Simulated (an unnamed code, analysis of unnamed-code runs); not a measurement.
# Preparing BP (F-43m) as a host crystal, part 2 of 2

Before any defect goes in: BP (F-43m) at rest, and how it screens a charge.

unnamed code; plane-wave PAW DFT, PBE; relaxation of the host's cell and atoms (the session's first sound run).

So far, mean electronic dielectric tensor: step 3 (dielectric tensors of the host) 9.16.

### Step 5. Self-consistent run

This step: plane-wave PAW DFT, PBE; single point of the defect-free supercell, a test of its k-points (unnamed code).

System of this step: BP (F-43m). The cell holds 64 atoms: 32 B and 32 P. Cell: a = 9.097 Å, b = 9.097 Å, c = 9.097 Å, α = 90.0°, β = 90.0°, γ = 90.0°.

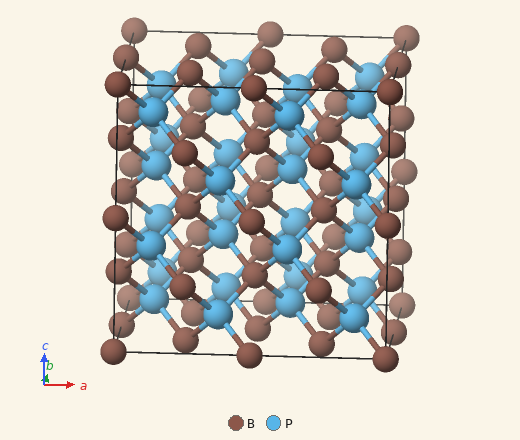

The cell of this step (boron brown, phosphorus blue). Bonds to atoms that aren't drawn are left out. Some periodic images of atoms are drawn too.

Contents of pristine.sampling/input.yaml:

```yaml
crystal:
  lattice:
    - [9.0968093805, 0.0, 0.0]
    - [0.0, 0.0, -9.0968093805]
    - [0.0, 9.0968093805, 0.0]
  atoms:
    - { symbol: B, position: [0.0, 0.0, 0.0] }
    - { symbol: B, position: [0.0, 0.25, 0.25] }
    - { symbol: B, position: [0.25, 0.0, 0.25] }
    - { symbol: B, position: [0.25, 0.25, 0.0] }
    - { symbol: P, position: [0.125, 0.125, 0.375] }
    - { symbol: P, position: [0.125, 0.375, 0.125] }
    - { symbol: P, position: [0.375, 0.125, 0.125] }
    - { symbol: P, position: [0.375, 0.375, 0.375] }
    - { symbol: B, position: [0.0, 0.0, 0.5] }
    - { symbol: B, position: [0.0, 0.25, 0.75] }
    - { symbol: B, position: [0.25, 0.0, 0.75] }
    - { symbol: B, position: [0.25, 0.25, 0.5] }
    - { symbol: P, position: [0.125, 0.125, 0.875] }
    - { symbol: P, position: [0.125, 0.375, 0.625] }
    - { symbol: P, position: [0.375, 0.125, 0.625] }
    - { symbol: P, position: [0.375, 0.375, 0.875] }
    - { symbol: B, position: [0.0, 0.5, 0.0] }
    - { symbol: B, position: [0.0, 0.75, 0.25] }
    - { symbol: B, position: [0.25, 0.5, 0.25] }
    - { symbol: B, position: [0.25, 0.75, 0.0] }
    - { symbol: P, position: [0.125, 0.625, 0.375] }
    - { symbol: P, position: [0.125, 0.875, 0.125] }
    - { symbol: P, position: [0.375, 0.625, 0.125] }
    - { symbol: P, position: [0.375, 0.875, 0.375] }
    - { symbol: B, position: [0.0, 0.5, 0.5] }
    - { symbol: B, position: [0.0, 0.75, 0.75] }
    - { symbol: B, position: [0.25, 0.5, 0.75] }
    - { symbol: B, position: [0.25, 0.75, 0.5] }
    - { symbol: P, position: [0.125, 0.625, 0.875] }
    - { symbol: P, position: [0.125, 0.875, 0.625] }
    - { symbol: P, position: [0.375, 0.625, 0.625] }
    - { symbol: P, position: [0.375, 0.875, 0.875] }
    - { symbol: B, position: [0.5, 0.0, 0.0] }
    - { symbol: B, position: [0.5, 0.25, 0.25] }
    - { symbol: B, position: [0.75, 0.0, 0.25] }
    - { symbol: B, position: [0.75, 0.25, 0.0] }
    - { symbol: P, position: [0.625, 0.125, 0.375] }
    - { symbol: P, position: [0.625, 0.375, 0.125] }
    - { symbol: P, position: [0.875, 0.125, 0.125] }
    - { symbol: P, position: [0.875, 0.375, 0.375] }
    - { symbol: B, position: [0.5, 0.0, 0.5] }
    - { symbol: B, position: [0.5, 0.25, 0.75] }
    - { symbol: B, position: [0.75, 0.0, 0.75] }
    - { symbol: B, position: [0.75, 0.25, 0.5] }
    - { symbol: P, position: [0.625, 0.125, 0.875] }
    - { symbol: P, position: [0.625, 0.375, 0.625] }
    - { symbol: P, position: [0.875, 0.125, 0.625] }
    - { symbol: P, position: [0.875, 0.375, 0.875] }
    - { symbol: B, position: [0.5, 0.5, 0.0] }
    - { symbol: B, position: [0.5, 0.75, 0.25] }
    - { symbol: B, position: [0.75, 0.5, 0.25] }
    - { symbol: B, position: [0.75, 0.75, 0.0] }
    - { symbol: P, position: [0.625, 0.625, 0.375] }
    - { symbol: P, position: [0.625, 0.875, 0.125] }
    - { symbol: P, position: [0.875, 0.625, 0.125] }
    - { symbol: P, position: [0.875, 0.875, 0.375] }
    - { symbol: B, position: [0.5, 0.5, 0.5] }
    - { symbol: B, position: [0.5, 0.75, 0.75] }
    - { symbol: B, position: [0.75, 0.5, 0.75] }
    - { symbol: B, position: [0.75, 0.75, 0.5] }
    - { symbol: P, position: [0.625, 0.625, 0.875] }
    - { symbol: P, position: [0.625, 0.875, 0.625] }
    - { symbol: P, position: [0.875, 0.625, 0.625] }
    - { symbol: P, position: [0.875, 0.875, 0.875] }
basis:
  ecutwfc: 420
  xc_grid: 2
hamiltonian:
  xc: pbe
kpoints:
  mp_grid: { grid: [1, 1, 1] }
scf:
  occupations: { method: fermi_dirac, width: 0.01 }
  max_iter: 80
```

The run is started by

```sh
$ dft run input.yaml --threads 4 --pin off --max-ram 7536MiB --backend cpu --events-out ev --progress --plain --runs-dir out
```

Numbers of over 12 decimals in the logs are rounded to 6 here.

The log of the run:

```text
[...]
Crystal: 64 atoms, lattice volume = 752.779 Å³
Basis set: ecut = 420 eV, 14771 PW (Γ), exchange–correlation on 128×128×128 points (8 copies of the dense FFT grid, shifted against one another)
Bands: 192, of which v1, the nominal top of the filled ones, is band 128 counted from 1 (127 counted from 0)
Symmetry: 768 space group operations
[...]
k-points: 1
[...]
SCF iter   1: F=—  HF=-29191.626953 eV  |F-HF|=—  |Δ(HF+E_count)|=         —  Δρ=2.78e-3  dr2=6.32e-2  ethr=1.77e-3  ⟨swp⟩=8.0  Hψ=993  notcnv=0  defer=17
[...]
SCF iter   3: F=—  HF=-29191.609196 eV  |F-HF|=—  |Δ(HF+E_count)|=   5.66e-3  Δρ=1.97e-4  dr2=1.59e-4  ethr=8.83e-6  ⟨swp⟩=3.0  Hψ=268  notcnv=0  defer=14
automatic band count: iteration 3 solves 148 bands in place of 192: the levels show a gap, and the empty bands left out lie too high to hold charge; the band table lists the bands solved (type scf.n_extra_bands for more)
SCF iter   4: F=—  HF=-29191.610024 eV  |F-HF|=—  |Δ(HF+E_count)|=   8.28e-4  Δρ=6.65e-5  dr2=2.50e-5  ethr=6.22e-8  ⟨swp⟩=2.0  Hψ=262  notcnv=0  defer=14
[...]
SCF iter   6: F=-29191.610068 eV  HF=-29191.610068 eV  |F-HF|=4.82e-8  |Δ(HF+E_count)|=   5.86e-7  Δρ=1.80e-6  dr2=1.62e-8  ethr=2.38e-10  ⟨swp⟩=1.0  Hψ=414  notcnv=0
SCF 1 converged in 6 iterations: F = -29191.610068 eV  dr2 = 1.62e-8
[...]
SCF converged after 6 iterations
Free energy (F): -29191.610068 eV
[...]
Internal energy: -29191.610068 eV  (E = F + TS)
E sigma→0 (E₀):  -29191.610068 eV
Fermi energy:    9.882841 eV
[...]
```

The job ended after 2.4 s (4 threads of Arm Neoverse V2, shared host; peak memory 0.72 GiB; 7.4 s of CPU time).

This step gave:

```
energy over dense mesh : 0.1047 eV/atom
```

### Step 6. Outcome

| Property | Result |
| --- | --- |
| primitive cell vectors, lengths | 3.216, 3.216, 3.216 Å |
| electronic dielectric constant | 9.16 |
| static dielectric constant | 9.26 |
| gap on the k-mesh of the response run (PBE) | 1.27 eV |
| energy an atom at the zone centre alone less that on the dense mesh | 0.105 eV |

In words: Step 2: The cell grew by 1.9 % in volume. The k-mesh can miss the band edges, so this gap is an upper bound at this level. All at zero temperature.

[Logs are printed without paths, hosts, clocks, repeated set-up lines and the standing remarks that a program may print on its own settings, such as how far it seeks lower states.]

[Hosts, paths, dates, database ids (printed as entryN), source tags and the programs' standing remarks are cut or masked in the printed files.]

[Runs of the host that timed out are not shown.]

[For some hosts the program warned that the k-mesh of the response run may be too coarse for force constants and the static dielectric constant; such warnings are not always shown.]

[The program warned that the k-mesh of a response run behind this text may be too coarse: force constants, and the static dielectric constant and all else formed from them, are not shown converged.]
